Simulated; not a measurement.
# Charge states of Si_Ga in GaP

Si on a Ga site (Si_Ga) in GaP (F4̄3m), in a supercell of 54 atoms. The total energies were computed with HSE06, at geometries from r²SCAN. Formation energies are given with chemical potentials of the pure elements. For Ga that is the Ga-rich limit. Other conditions shift all charge states alike, by an amount that depends on the compounds of Si too. The solid line is the lowest formation energy, dotted lines continue each charge state, and the slope is the charge.

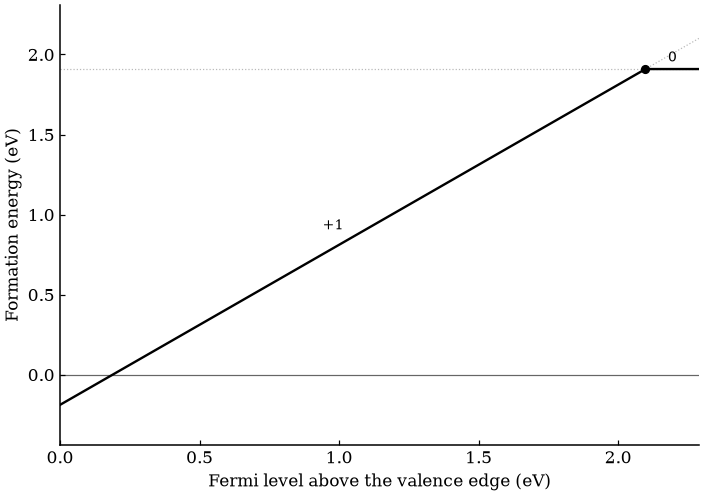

From the valence edge to the conduction edge the lowest charge state goes +1 → 0. The transition level is ε(+1/0) = 2.10 eV above the valence edge. ε(+1/0) lies so close to a band edge that a cell of 54 atoms can't tell it from a shallow level. The formation energy is negative below about 0.2 eV; the crystal would take up the defect until the Fermi level leaves that range.

Charge states from +1 to −1 were run. In charge state −1 carriers would sit in a band of the host, so it is left out. Charged states carry corrections for the periodic images and the potential's zero, of up to 0.12 eV. The gap is 2.29 eV in HSE06. The chemical potential of Si is that of the pure element; where a compound with the host's elements holds it more firmly, the true limit is lower, which raises all these energies alike and leaves the levels alone.

Measured cost of this study's runs, whether or not they are used above, on shared hosts:

| run | level | formula | atoms | charge | k-mesh | cutoff | hardware | wall time |
| --- | --- | --- | --- | --- | --- | --- | --- | --- |
| SCF | HSE06 | Ga26SiP27 | 54 | -1 | 2×2×2 | 420 eV | 1 × NVIDIA GB200 (shared by up to 2 runs) with 32 threads of Arm Neoverse V2 | 24 s |
| SCF and fields at the nuclei | HSE06, spin-polarised | Ga26SiP27 | 54 | 0 | 2×2×2 | 420 eV | 1 × NVIDIA GB200 (shared by up to 2 runs) with 32 threads of Arm Neoverse V2 | 55 s |
| SCF | HSE06 | Ga26SiP27 | 54 | +1 | 2×2×2 | 420 eV | 1 × NVIDIA GB200 (shared by up to 2 runs) with 32 threads of Arm Neoverse V2 | 28 s |
| SCF | HSE06 | GaP | 54 | 0 | 2×2×2 | 420 eV | 1 × NVIDIA GB200 (shared by up to 2 runs) with 32 threads of Arm Neoverse V2 | 11 s |
| SCF | HSE06 | GaP | 2 | 0 | 6×6×6 | 420 eV | 1 × NVIDIA GB200 (shared by up to 2 runs) with 32 threads of Arm Neoverse V2 | 2.8 s |
| place-levels (post-processing) | HSE06 | Ga26SiP27 | 54 | 0 | – | – | 32 threads of Arm Neoverse V2 | 0.2 s |

Each time is that of one step. Some steps read the files of earlier runs, which need not all be listed here.
